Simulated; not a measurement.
The calculation's input:

```
crystal:
  lattice:
    - [5.1959501313, 0.0, 0.0]
    - [-2.5979750656, 4.4998248105, 0.0]
    - [0.0, 0.0, 4.23996]
  atoms:
    - { symbol: Mn, position: [0.33333333, 0.66666667, 0.75], spin: 4.0 }
    - { symbol: Mn, position: [0.66666667, 0.33333333, 0.25], spin: 4.0 }
    - { symbol: Cu, position: [0.668147, 0.8340735, 0.25] }
    - { symbol: Cu, position: [0.1659265, 0.331853, 0.25] }
    - { symbol: Cu, position: [0.331853, 0.1659265, 0.75] }
    - { symbol: Cu, position: [0.8340735, 0.1659265, 0.75] }
    - { symbol: Cu, position: [0.8340735, 0.668147, 0.75] }
    - { symbol: Cu, position: [0.1659265, 0.8340735, 0.25] }
magnetization:
  spin_polarized: true
basis:
  ecutwfc: 500
  fft_grid_basis: typed
kpoints:
  mp_grid: { grid: [9, 9, 8] }
hamiltonian:
  xc: r2scan
  pseudopotentials: { kind: paw }
scf:
  occupations: { method: gaussian, width: 0.05 }
output:
  forces: true
  stress: true
  eigenvalues: true
  bader: true
  write_density: true
  volumetric_format: npy
  populations: true
  elf: true
```

Run with:

```sh
dft run input.yaml --threads 2 --pin off --max-ram 4096MiB --backend cpu --events-out ev --progress --plain --runs-dir out
```

The picture shows the conventional cell (a = 5.20 Å, b = 5.20 Å, c = 4.24 Å, α = 90.00°, β = 90.00°, γ = 120.00°).

Space group P6_3/mmc; spin-polarised. Net moment 8.5 μB in the 8-atom cell of the calculation; other magnetic orders weren't tried. r2SCAN tends to overestimate the moments of metals. The cell comes from a database of computed structures, not from a measurement.

These are results of an electronic-structure code, DFT r2SCAN, scalar-relativistic, plane waves, PAW, not measurements.

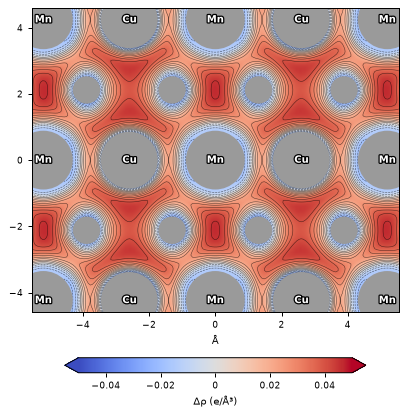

MnCu3. Bonding charge density, ρ(crystal) − Σ ρ(neutral atoms): a map on the (100) plane of the conventional cell, with grey discs over the atomic cores. Cores are masked to 0.9 Å (Mn) and 0.9 Å (Cu).

Core electrons are frozen (PAW), so the fields are smoothed inside the atomic spheres.

Q: Where does charge go when the atoms form this crystal?

A: Cu–Cu (2.59 Å): Δρ is +0.04 e/Å³ at the midpoint (this contact isn't in the plane drawn). Cu–Mn (2.60 Å): Δρ is +0.018 e/Å³ at the midpoint. Over the whole cell, outside the masked cores, the largest gain, 0.05 e/Å³, lies 1.5 Å from a copper nucleus and 1.8 Å from a manganese one, and the largest loss lies at the edge of the masked core of Cu. The rearranged charge, half the integral of |Δρ|, is about 0.21 e an atom. Bader charges: Mn +0.71 and Cu −0.24 e. Among metals such charges hang on how the charge between the atoms is shared out.

Q: Does the calculation give a gap?

A: It is metallic at this level of theory.

The run behind this (8 atoms in its input) needed 5.9 min (wall time) on 2 threads of Arm Neoverse N1, with a peak memory of 1.3 GiB. The host was shared with other jobs. The program was a development build.
